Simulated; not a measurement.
# Mg (P6_3/mmc, 2 atoms in the cell): in-plane stress against strain, fitted and tested on a withheld row

System: Mg (P6_3/mmc, 2 atoms in the cell), 2 Mg in the cell. From the study “Mg (P6_3/mmc, 2 atoms in the cell): modes against biaxial strain in the (0001) plane, that of a and b”.

Method: DFT PBEsol, scalar-relativistic, plane waves, PAW; PAW set soft_1. Settings shared by all rows: cutoff 420 eV, 15×15×8 k-mesh. The PAW files were made for PBE; the program adapts parts of them to the functional of the run, but their partial waves stay those of PBE, an approximation that was not tested in this session. Only the zone centre was solved, so an instability at another wavevector cannot show here.

Stress is positive in compression; energies are extrapolated to zero smearing, and E0 is that at rest; the edges not held and the atoms are relaxed in each cell; all runs use 15×15×8 k points and Methfessel-Paxton smearing of 0.2 eV.

The table, with one value held back:

```
strain (%)  in-plane stress (GPa)
        -4                  3.616
        -3                  2.624
        -2                  1.716
        -1                  0.844
         0                      ?
         1                 -0.795
         2                 -1.565
         3                 -2.269
         4                 -2.862
```

Choose a law, fit it, and give the withheld in-plane stress (strain = 0 %).

**Law.** Hooke's law makes the stress proportional to the strain at first, and higher-order elasticity bends the line, so a cubic is fitted; stress is positive in compression. In symbols, σ = c0 + c1 x + c2 x² + c3 x³, x in %, with in-plane stress in GPa.

**Fit.** Least squares on 8 rows gives c0 = -0.013541, c1 = -0.82277, c2 = 0.023622 and c3 = 8.1061e-4.

```
strain (%)  computed      fit  computed − fit
        -4     3.616   3.6036          0.0124
        -3     2.624   2.6455         -0.0215
        -2     1.716   1.7200         -0.0040
        -1     0.844   0.8320          0.0120
         1    -0.795  -0.8119          0.0169
         2    -1.565  -1.5581         -0.0069
         3    -2.269  -2.2474         -0.0216
         4    -2.862  -2.8748          0.0128
```

The slope at zero strain gives a biaxial modulus of −100 c1 = 82.3 GPa in the (0001) plane, that of a and b.

**Prediction.** At strain = 0 % the law predicts -0.0135 GPa. The computed value is 0.002 GPa, 0.0155 above the prediction. The row lies between fitted rows, so this is an interpolation. The miss is about equal to the rms residual of the fit, 0.0147.

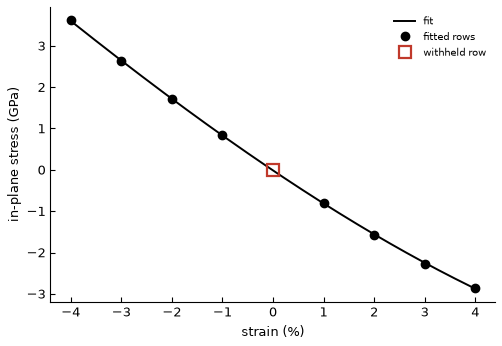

The rows, the fitted law and the withheld row.

Wall times in the study that this comes from, which may hold more runs than are used here (PBEsol, Mg, 2 atoms, k-mesh 15×15×8, cutoff 420 eV), all on 4 threads of Intel Xeon Platinum 8488C (Sapphire Rapids), shared host:

| run | runs | wall time |
| --- | --- | --- |
| cell relaxation | 10 | 3 to 4.2 s each |
| DFPT phonons | 9 | 8.2 to 9.8 s each |

[Logs are printed without paths, hosts, clocks, repeated set-up lines and the standing remarks that a program may print on its own settings, such as how far it seeks lower states.]

[Hosts, paths, dates, database ids (printed as entryN), source tags and the programs' standing remarks are cut or masked in the printed files.]
